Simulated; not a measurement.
## Geometry relaxation of Si2HO (charge +1)

System: Si2HO, charge +1.
Method: RKS PBE0-D4/def2-TZVP.

Figures and captions count atoms from 1; the log counts them from 0 in places.

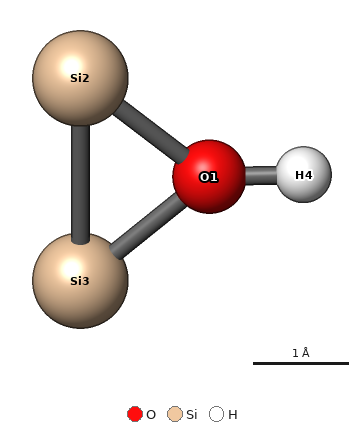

Figure 1. The structure as given in the input (ball-and-stick view, seen at a tilt; atoms are numbered from 1 in the order of the input).

Key numbers

- outcome: converged
- total energy: −17801.8500 eV
- mean-field energy: −17801.7748 eV
- dispersion energy: −0.0752 eV
- SCF solution under orbital rotations: stable
- largest force (length of the vector) at the end: under 0.001 eV/Å
- hardware: 2 threads of Arm Neoverse V2, 23 GiB of memory available, shared host
- wall time: 8 s (CPU time 15 s)
- peak memory: 0.17 GiB

Input
```yaml
crystal:
  periodic: [false, false, false]
  atoms:
    - {symbol: O, position_ang: [-0.212880, 0.133382, -0.351763]}
    - {symbol: Si, position_ang: [-0.086120, 0.611908, 1.423623]}
    - {symbol: Si, position_ang: [0.999466, -1.184184, 0.085596]}
    - {symbol: H, position_ang: [-0.700465, 0.438894, -1.157457]}
basis:
  gaussian: {orbitals: def2-TZVP}
total_charge: 1
hamiltonian: {xc: pbe0, dispersion: d4}
relax: {f_tol: 0.005, max_steps: 200}
```

Command:
```bash
dft run in.yaml --threads 2 --pin off --events-out ev --progress --plain --max-ram 4352MiB
```

Output
```
Functional definition: PBE0
  name "PBE0"
  cite "Adamo & Barone, J. Chem. Phys. 110, 6158 (1999) doi:10.1063/1.478522"
  cite "Perdew, Burke & Ernzerhof, Phys. Rev. Lett. 77, 3865 (1996) doi:10.1103/PhysRevLett.77.3865"
  parent pbe
  parameter a = 0.25
  parameter kappa = 0.804
  parameter beta = 0.06672455060314922
  exchange = (1 - a)*pbe_x(kappa = kappa, mu = beta*pi^2/3) + a*exact_x
  correlation = pbe_c(beta = beta)
731 factors; their error is unknown
mean field evaluation 1: about -17785.4465 eV, gradient 9.7e1 eV
mean field evaluation 2: about -17686.1549 eV, gradient 2.0e2 eV
mean field evaluation 4: about -17801.4511 eV, gradient 8.7e0 eV
mean field evaluation 8: about -17801.6589 eV, gradient 4.0e-2 eV
mean field evaluation 16: about -17801.7294 eV, gradient 1.8e-5 eV
mean field -17801.72943297 eV, -654.2014902162 hartree, gradient 3.2e-6 eV, S^2 0.000000; 0 other end points of the search recorded, 0 dependent functions left out
the calculation of the forces begins
reference -17801.72945656 eV, -654.2014910832 hartree; 18, 18 occupied and 93, 93 virtual orbitals, 731 factors
relax step   1: F+E_penalty+E_count = -17801.80456242 eV  Δ(F+E_penalty+E_count) = +0.000e0 eV  max|allowed force component| = 7.835e-1 eV/Å  Δτ_max = 0.0000 Å  (30 SCF iters, accepted)
these checks for a lower state are left out or cut short: starts, cluster_reference, orbital_swaps, neighbouring_geometries, increment
731 factors; their error is unknown
mean field -17801.76241722 eV, -654.2027023649 hartree, gradient 2.3e-5 eV, S^2 0.000000; 0 other end points of the search recorded, 0 dependent functions left out
the calculation of the forces begins
reference -17801.76244068 eV, -654.2027032271 hartree; 18, 18 occupied and 93, 93 virtual orbitals, 731 factors
relax step   2: F+E_penalty+E_count = -17801.83751457 eV  Δ(F+E_penalty+E_count) = -3.295e-2 eV  max|allowed force component| = 4.251e-1 eV/Å  Δτ_max = 0.0214 Å  (31 SCF iters, accepted)
these checks for a lower state are left out or cut short: starts, cluster_reference, orbital_swaps, neighbouring_geometries, increment
731 factors; their error is unknown
mean field evaluation 32: about -17801.7747 eV, gradient 2.4e-5 eV
mean field -17801.77470044 eV, -654.2031537649 hartree, gradient 2.4e-5 eV, S^2 0.000000; 0 other end points of the search recorded, 0 dependent functions left out
the calculation of the forces begins
reference -17801.77472375 eV, -654.2031546214 hartree; 18, 18 occupied and 93, 93 virtual orbitals, 731 factors
relax step   3: F+E_penalty+E_count = -17801.84988697 eV  Δ(F+E_penalty+E_count) = -1.237e-2 eV  max|allowed force component| = 5.394e-2 eV/Å  Δτ_max = 0.0196 Å  (31 SCF iters, accepted)
these checks for a lower state are left out or cut short: starts, cluster_reference, orbital_swaps, neighbouring_geometries, increment
731 factors; their error is unknown
mean field -17801.77476755 eV, -654.2031562312 hartree, gradient 2.2e-5 eV, S^2 0.000000; 0 other end points of the search recorded, 0 dependent functions left out
the calculation of the forces begins
reference -17801.77479086 eV, -654.2031570879 hartree; 18, 18 occupied and 93, 93 virtual orbitals, 731 factors
relax step   4: F+E_penalty+E_count = -17801.84994727 eV  Δ(F+E_penalty+E_count) = -6.030e-5 eV  max|allowed force component| = 2.992e-3 eV/Å  Δτ_max = 0.0017 Å  (26 SCF iters, accepted)
these checks for a lower state are left out or cut short: starts, cluster_reference, orbital_swaps, neighbouring_geometries, increment
731 factors; their error is unknown
mean field -17801.77463222 eV, -654.2031512578 hartree, gradient 2.3e-5 eV, S^2 0.000000; 0 other end points of the search recorded, 0 dependent functions left out
the calculation of the forces begins
reference -17801.77465553 eV, -654.2031521146 hartree; 18, 18 occupied and 93, 93 virtual orbitals, 731 factors
relax step   5: F+E_penalty+E_count = -17801.84981029 eV  Δ(F+E_penalty+E_count) = +1.370e-4 eV  max|allowed force component| = 2.799e-2 eV/Å  Δτ_max = 0.0069 Å  (33 SCF iters, rejected (line search))
these checks for a lower state are left out or cut short: starts, cluster_reference, orbital_swaps, neighbouring_geometries, increment
731 factors; their error is unknown
mean field -17801.77476872 eV, -654.2031562742 hartree, gradient 1.1e-5 eV, S^2 0.000000; 0 other end points of the search recorded, 0 dependent functions left out
the calculation of the forces begins
reference -17801.77479204 eV, -654.2031571310 hartree; 18, 18 occupied and 93, 93 virtual orbitals, 731 factors
relax step   6: F+E_penalty+E_count = -17801.84994841 eV  Δ(F+E_penalty+E_count) = -1.144e-6 eV  max|allowed force component| = 1.064e-4 eV/Å  Δτ_max = 0.0006 Å  (24 SCF iters, accepted)
731 factors; their error is unknown
mean field evaluation 64: about -17801.7016 eV, gradient 1.6e-1 eV
```

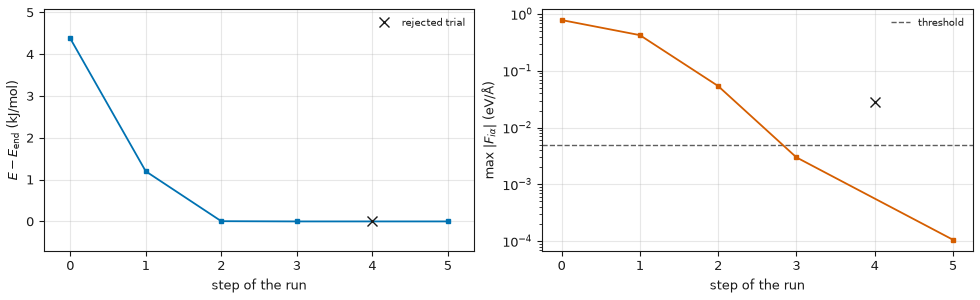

Figure 2. Progress of the relaxation, step by step (the first geometry is step 0 here and step 1 in the log).

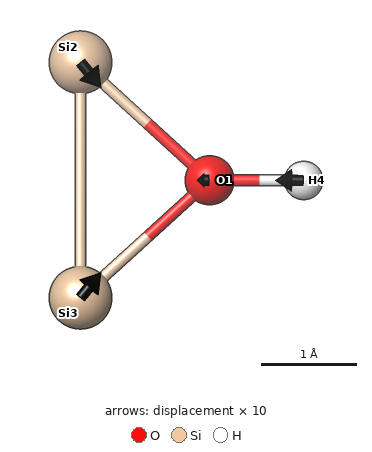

Figure 3. The starting structure with the displacements as black arrows, magnified 10 times (ball-and-stick view, seen on its broad side). The two geometries are laid on each other by the best rigid fit. The largest moves after the best rigid fit, 0.035 Å, are those of Si2 and Si3. Largest moves by element: Si 0.035 Å, H 0.031 Å, O 0.014 Å. Among the contacts that change: Si2–Si3 2.489 → 2.435 Å, O1–Si2 1.843 → 1.798 Å, O1–H4 0.990 → 0.973 Å. The energy falls by 4.38 kJ/mol in 5 geometry steps. Largest force component: 0.78 eV/Å at the start, 0.00011 eV/Å at the end. The line search rejected the trial step at point 4 (counted from 0) and went back. (Atoms are counted from 1 in the order of the input.)

```
mean field -17801.77476872 eV, -654.2031562742 hartree, gradient 1.1e-5 eV, S^2 0.000000; 1 other end points of the search recorded, 0 dependent functions left out
the calculation of the forces begins
reference -17801.77479204 eV, -654.2031571310 hartree; 18, 18 occupied and 93, 93 virtual orbitals, 731 factors
Total energy: -17801.84997173 eV, -654.2059199337 hartree
Atom 0 at    -0.206141     0.129163    -0.340631 Å, force     0.000032    -0.000020     0.000053 eV/Å
Atom 1 at    -0.085157     0.599125     1.391034 Å, force     0.000026    -0.000070    -0.000106 eV/Å
Atom 2 at     0.976733    -1.157762     0.082214 Å, force    -0.000078     0.000102     0.000022 eV/Å
Atom 3 at    -0.685435     0.429474    -1.132618 Å, force     0.000019    -0.000012     0.000032 eV/Å
Dipole moment:    -0.111598     0.069925    -0.184406 e Å
```

Trajectory as extended XYZ (Å, eV, eV/Å), 6 frames, from step=1 to step=6
```
4
Properties=species:S:1:pos:R:3:forces:R:3 step=1 energy=-17801.80456
O    -0.2129    0.1334   -0.3518    0.0640  -0.0401   0.1058
Si   -0.0861    0.6119    1.4236    0.0931  -0.3923  -0.7835
Si    0.9995   -1.1842    0.0856   -0.5567   0.6828   0.0174
H    -0.7005    0.4389   -1.1575    0.3996  -0.2504   0.6603
4
Properties=species:S:1:pos:R:3:forces:R:3 step=2 energy=-17801.83751
O    -0.2130    0.1335   -0.3520    0.2113  -0.1323   0.3491
Si   -0.0802    0.5990    1.4076   -0.0313  -0.1134  -0.4251
Si    0.9875   -1.1675    0.0916   -0.2902   0.3148  -0.1061
H    -0.6943    0.4350   -1.1472    0.1102  -0.0691   0.1821
4
Properties=species:S:1:pos:R:3:forces:R:3 step=3 energy=-17801.84989
O    -0.2060    0.1291   -0.3404    0.0193  -0.0123   0.0322
Si   -0.0857    0.5994    1.3903    0.0038   0.0005   0.0143
Si    0.9763   -1.1575    0.0814    0.0094  -0.0087   0.0074
H    -0.6846    0.4289   -1.1313   -0.0325   0.0205  -0.0539
4
Properties=species:S:1:pos:R:3:forces:R:3 step=4 energy=-17801.84995
O    -0.2066    0.1288   -0.3405    0.0030   0.0011   0.0009
Si   -0.0851    0.5992    1.3910   -0.0004  -0.0005  -0.0003
Si    0.9768   -1.1577    0.0822   -0.0007   0.0000   0.0001
H    -0.6852    0.4297   -1.1327   -0.0019  -0.0005  -0.0008
4
Properties=species:S:1:pos:R:3:forces:R:3 step=5 energy=-17801.84981 accepted=F
O    -0.2014    0.1331   -0.3421   -0.0280  -0.0155  -0.0020
Si   -0.0861    0.5982    1.3915    0.0040   0.0037  -0.0048
Si    0.9758   -1.1586    0.0827    0.0026   0.0061  -0.0030
H    -0.6883    0.4273   -1.1321    0.0214   0.0057   0.0097
4
Properties=species:S:1:pos:R:3:forces:R:3 step=6 energy=-17801.84995
O    -0.2061    0.1292   -0.3406    0.0000   0.0000   0.0001
Si   -0.0852    0.5991    1.3910    0.0000  -0.0001  -0.0001
Si    0.9767   -1.1578    0.0822   -0.0001   0.0001   0.0000
H    -0.6854    0.4295   -1.1326    0.0000   0.0000   0.0000
```

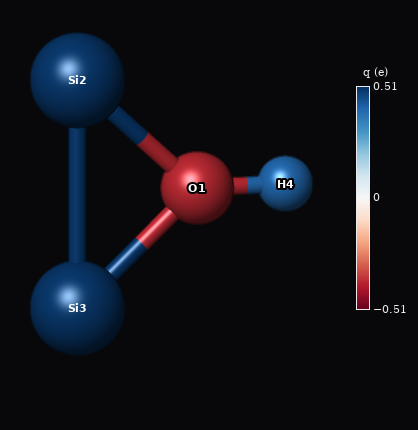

Figure 4. Mulliken charges, as the colour of each atom (ball-and-stick view, seen at a tilt; atoms are numbered from 1 in the order of the input). By element: O −0.38, Si +0.49 and H +0.40 e.
